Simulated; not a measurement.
# Phonons of LiPd (Pm-3m) against volume, part 2 of 2

Aim: how the phonons of LiPd (Pm-3m) shift with volume, and the thermal expansion that follows.

DFT PBEsol, scalar-relativistic, plane waves, PAW; PAW set soft_1.

So far, highest frequency on the path or at a solved wavevector (cm⁻¹): step 2 (phonons on a q mesh) 457; step 4 (phonons at the other volume, volume ratio 0.97) 474.

## (5) Relaxing at another volume, volume ratio 1.03

The volume is scaled by 1.03 and held; symmetry leaves nothing to relax, so this is a single point. The modes can then be followed against volume.

input.yaml reads:

```yaml
crystal:
  lattice:
    - [2.967369879, 0.0, 0.0]
    - [0.0, 2.967369879, 0.0]
    - [0.0, 0.0, 2.967369879]
  atoms:
    - { symbol: Li, position: [0.0, 0.0, 0.0] }
    - { symbol: Pd, position: [0.5, 0.5, 0.5] }
kpoints:
  mp_grid: { grid: [16, 16, 16] }
hamiltonian:
  xc: pbesol
  pseudopotentials: { kind: paw, paw: { folder: soft_1 }, xc_functional: pbe }
scf:
  occupations: { method: methfessel_paxton, width: 0.2 }
output:
  forces: true
  stress: true
  eigenvalues: true
  write_density: true
  write_potential: true
  elf: true
  volumetric_format: npy
```

Started as:

```
$ dft run input.yaml --threads 4 --pin off --max-ram 10240MiB --backend cpu --events-out ev --progress --plain --runs-dir out
```

Numbers of over 12 decimals in the logs are rounded to 6 here.

What it wrote:

```text
[...]
Crystal: 2 atoms, lattice volume = 26.129 Å³
Basis set: ecut = 420 eV, 485 PW (Γ), exchange–correlation on 40×40×40 points (8 copies of the dense FFT grid, shifted against one another)
Bands: 15, of which v1, the nominal top of the filled ones, is band 11 counted from 1 (10 counted from 0)
Symmetry: 48 space group operations
[...]
k-points: 165 of 4096
[...]
--- Band table (eV; the first three rows and the last of 165) ---
  k-point 0: bands = [... 7 lower, 8.4223, 11.0145, 11.0145, 11.0145, 20.7725, 20.7725, 20.7725, 26.8573]
  k-point 1: bands = [... 7 lower, 8.4606, 10.9684, 10.9684, 11.0181, 20.4037, 20.8926, 20.8926, 26.7844]
  k-point 2: bands = [... 7 lower, 8.5838, 10.8408, 10.8408, 11.0284, 19.5094, 21.2426, 21.2426, 26.5772]
  k-point 164: bands = [... 7 lower, 8.2635, 11.8258, 11.8258, 18.4188, 18.4188, 18.4188, 21.1965, 21.1965]
[key lines of the parts left out:]
SCF converged after 7 iterations
Free energy (F): -7110.413552 eV
Fermi energy:    11.778403 eV
P = ⅓ Tr σ = -2.3575 GPa (-23.575 kbar)
```

Wall time 1.1 s (4 threads of Arm Neoverse V2, shared host); peak memory 0.34 GiB; 3.6 s of CPU time.

Numbers from this step:

* pressure: -2.357 GPa
* volume per atom: 13.06 Å³

The run ends at a pressure of -2.36 GPa.

## (6) Phonons at the other volume, volume ratio 1.03

The phonons are repeated at this volume on the same k and q meshes.

input.yaml, the sections that differ from step 5:

```yaml
output:
  eigenvalues: true
phonons:
  method: dfpt
  qmesh: [4, 4, 4]
  temperatures: { t_max: 1000, t_step: 50 }
  qpath:
    path:
      - [[0.0, 0.0, 0.0], [0.0, 0.5, 0.0], [0.5, 0.5, 0.0], [0.0, 0.0, 0.0], [0.5, 0.5, 0.5], [0.0, 0.5, 0.0]]
      - [[0.5, 0.5, 0.5], [0.5, 0.5, 0.0]]
    npoints: 10
# crystal, kpoints, hamiltonian, scf: as in step 5
```

What it wrote:

```text
[...]
Crystal: 2 atoms, lattice volume = 26.129 Å³
Basis set: ecut = 420 eV, 485 PW (Γ), exchange–correlation on 40×40×40 points (8 copies of the dense FFT grid, shifted against one another)
Bands: 15, of which v1, the nominal top of the filled ones, is band 11 counted from 1 (10 counted from 0)
Symmetry: 48 space group operations
k-points: 165 of 4096
[...]
k-point 164: bands = [... 7 lower, 8.2634, 11.8257, 11.8257, 18.4188, 18.4188, 18.4188, 21.1965, 21.1965]
[...]
ASR residual: 2.903e-5 → 0.000e0 eV/Å²; symmetrization residual: 2.396e-8 eV/Å²
  ASR residual per site (eV/Å²): 4.18e-6 2.90e-5
  Γ frequencies (cm⁻¹): 0.00 0.00 0.00 377.32 377.32 377.32
--- Phonons (arbitrary-q DFPT): 10 irreducible q on the 4×4×4 mesh ---
[...]
interpolated dispersion: 62 rows × 6 modes
[...]
[key lines of the parts left out:]
SCF converged after 9 iterations
Free energy (F): -7110.413552 eV
Fermi energy:    11.778376 eV
```

Run time: 4.1 min. Hardware: 4 threads; peak memory 2.1 GiB; 16 min of CPU time.

Numbers from this step:

* sum-rule residual before enforcement: 2.90e-5 eV/Å²
* highest frequency on the path or at a solved wavevector: 440.4 cm⁻¹
* mean frequency: 241.6 cm⁻¹
* Debye temperature (second moment): 530 K
* logarithmic mean frequency: 186.2 cm⁻¹
* highest optical mode at the zone centre (no LO-TO term): 377.3 cm⁻¹
* lowest optical zone-centre mode: 377.3 cm⁻¹
* lowest mode on the q mesh (acoustic modes at Γ apart): 48.21 cm⁻¹
* zero-point energy per atom: 44.93 meV
* heat capacity at 300 K: 21.63 J/(mol atoms K)
* vibrational entropy at 300 K: 29.56 J/(mol atoms K)
* edges of the widest gap between branches, on path and mesh: 131, 359.2 cm⁻¹

The highest optical mode at the zone centre (no LO-TO term) is 377.3 cm⁻¹, -15.9 cm⁻¹ against the base run.

## (7) Grüneisen parameters

The Grüneisen parameter of a mode is minus the logarithmic change of its frequency with volume, −d ln ω / d ln V; weighted by heat capacity it gives the expansion.

This step gave:

```
bulk modulus : 86 GPa
```

Phonon branches along the path, in cm⁻¹:

| point | branch 1 | branch 2 | branch 3 | branch 4 | branch 5 | branch 6 |
| --- | --- | --- | --- | --- | --- | --- |
| Γ | 0 | 0 | 0 | 393 | 393 | 393 |
| X | 100 | 100 | 129 | 374 | 374 | 457 |
| M | 85 | 85 | 105 | 374 | 430 | 430 |
| Γ | 0 | 0 | 0 | 393 | 393 | 393 |
| R | 141 | 141 | 141 | 429 | 429 | 429 |
| X | 100 | 100 | 129 | 374 | 374 | 457 |
| jump to R | 141 | 141 | 141 | 429 | 429 | 429 |
| M | 85 | 85 | 105 | 374 | 430 | 430 |

The same for volume x 0.97:

| point | branch 1 | branch 2 | branch 3 | branch 4 | branch 5 | branch 6 |
| --- | --- | --- | --- | --- | --- | --- |
| Γ | 0 | 0 | 0 | 410 | 410 | 410 |
| X | 104 | 104 | 141 | 389 | 389 | 474 |
| M | 94 | 94 | 107 | 390 | 449 | 449 |
| Γ | 0 | 0 | 0 | 410 | 410 | 410 |
| R | 151 | 151 | 151 | 445 | 445 | 445 |
| X | 104 | 104 | 141 | 389 | 389 | 474 |
| R | 151 | 151 | 151 | 445 | 445 | 445 |
| M | 94 | 94 | 107 | 390 | 449 | 449 |

The same for volume x 1.03:

| point | branch 1 | branch 2 | branch 3 | branch 4 | branch 5 | branch 6 |
| --- | --- | --- | --- | --- | --- | --- |
| Γ | 0 | 0 | 0 | 377 | 377 | 377 |
| X | 98 | 98 | 119 | 360 | 360 | 440 |
| M | 77 | 77 | 102 | 359 | 413 | 413 |
| Γ | 0 | 0 | 0 | 377 | 377 | 377 |
| R | 131 | 131 | 131 | 414 | 414 | 414 |
| X | 98 | 98 | 119 | 360 | 360 | 440 |
| R | 131 | 131 | 131 | 414 | 414 | 414 |
| M | 77 | 77 | 102 | 359 | 413 | 413 |

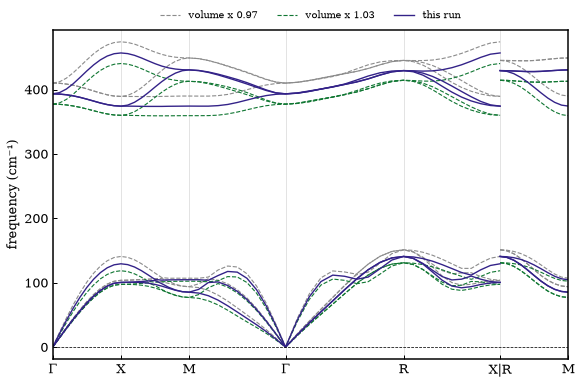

Phonon branches along the path; dashed: volume x 0.97 and volume x 1.03.

Mode Grueneisen parameter -dln(w)/dln(V), modes matched by rank; at Γ the acoustic branches take the value of a neighbouring point of the path. The mode Grüneisen parameters at the labelled points ():

| point | branch 1 | branch 2 | branch 3 | branch 4 | branch 5 | branch 6 |
| --- | --- | --- | --- | --- | --- | --- |
| Γ | 1.02 | 1.02 | 2.86 | 1.38 | 1.38 | 1.38 |
| X | 1.03 | 1.03 | 2.86 | 1.30 | 1.30 | 1.23 |
| M | 3.27 | 3.27 | 0.73 | 1.36 | 1.40 | 1.40 |
| Γ | 3.87 | 0.97 | 1.99 | 1.38 | 1.38 | 1.38 |
| R | 2.38 | 2.38 | 2.38 | 1.19 | 1.19 | 1.19 |
| X | 1.03 | 1.03 | 2.86 | 1.30 | 1.30 | 1.23 |
| jump to R | 2.38 | 2.38 | 2.38 | 1.19 | 1.19 | 1.19 |
| M | 3.27 | 3.27 | 0.73 | 1.36 | 1.40 | 1.40 |

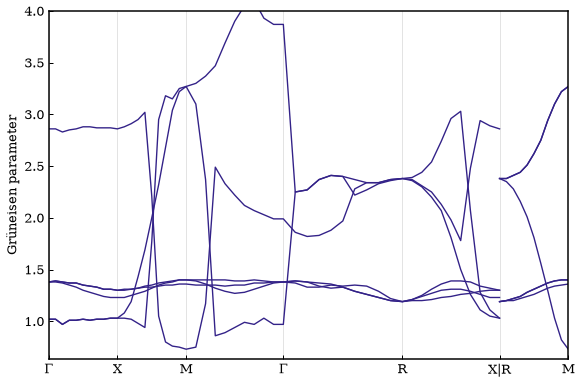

Mode grüneisen parameters along the path.

(dS/dlnV)/C_V. Table of thermodynamic Grueneisen parameter by temperature:

| temperature (K) | thermodynamic Grueneisen parameter |
| --- | --- |
| 50 | 2.15 |
| 100 | 2.05 |
| 150 | 1.93 |
| 200 | 1.86 |
| 250 | 1.81 |
| 300 | 1.79 |
| 350 | 1.77 |
| 400 | 1.77 |
| 450 | 1.76 |
| 500 | 1.75 |
| 550 | 1.75 |
| 600 | 1.75 |
| 650 | 1.75 |
| 700 | 1.74 |
| 750 | 1.74 |
| 800 | 1.74 |
| 850 | 1.74 |
| 900 | 1.74 |
| 950 | 1.74 |
| 1000 | 1.74 |

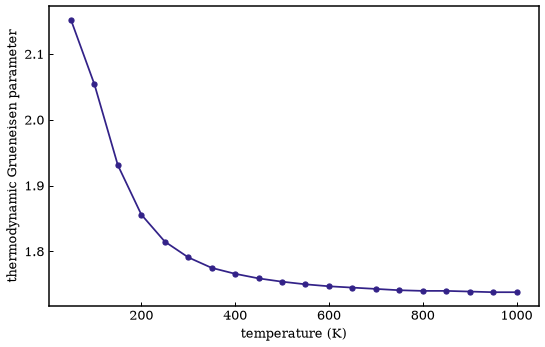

Thermodynamic Grueneisen parameter against temperature.

Gamma C_V/(B V) at the static volume. Table of volume expansion by temperature:

| temperature (K) | volume expansion (1e-6/K) |
| --- | --- |
| 50 | 22.2 |
| 100 | 36.9 |
| 150 | 45.8 |
| 200 | 51.8 |
| 250 | 55.7 |
| 300 | 58.3 |
| 350 | 60.0 |
| 400 | 61.3 |
| 450 | 62.1 |
| 500 | 62.8 |
| 550 | 63.3 |
| 600 | 63.7 |
| 650 | 64.0 |
| 700 | 64.2 |
| 750 | 64.4 |
| 800 | 64.5 |
| 850 | 64.7 |
| 900 | 64.8 |
| 950 | 64.9 |
| 1000 | 65.0 |

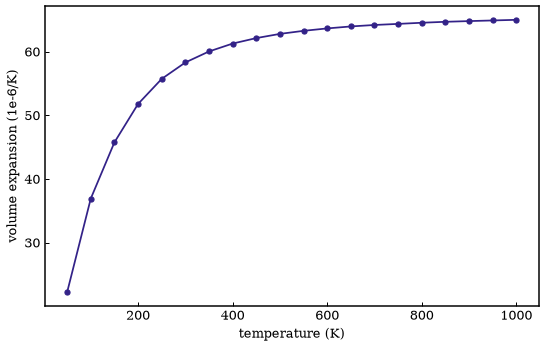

Volume expansion, plotted against temperature.

## (8) Results

```json
{
 "bulk modulus": "86 GPa",
 "thermodynamic Grüneisen parameter at 300 K": "1.791",
 "volume expansion at 300 K, estimated": "58.31 × 10⁻⁶ K⁻¹"
}
```

What this shows: By this estimate the volume grows by 58.3 × 10⁻⁶ per kelvin at 300 K. The highest optical mode at Γ goes from 410 to 377 cm⁻¹ as the cell grows, a Grüneisen parameter of 1.39. Mode parameters on the path run from 0.73 to 4.1, with a median of 1.4. Branches are matched by rank, so values near crossings are rough. The expansion is the Grüneisen estimate at the static volume, with the static bulk modulus. With no gap, or one that is small against the smearing, the frequencies hang on the k mesh and the smearing, most of all near Kohn anomalies. The phonon runs are without spin polarisation, although the cell has an odd electron count. The PAW files were made for PBE and serve the other functionals too. A phonon run warned that its eigensolver left some bands unconverged in a pass.

[Logs are printed without paths, hosts, clocks, repeated set-up lines and the standing remarks that a program may print on its own settings, such as how far it seeks lower states.]

[Hosts, paths, dates, database ids (printed as entryN), source tags and the programs' standing remarks are cut or masked in the printed files.]
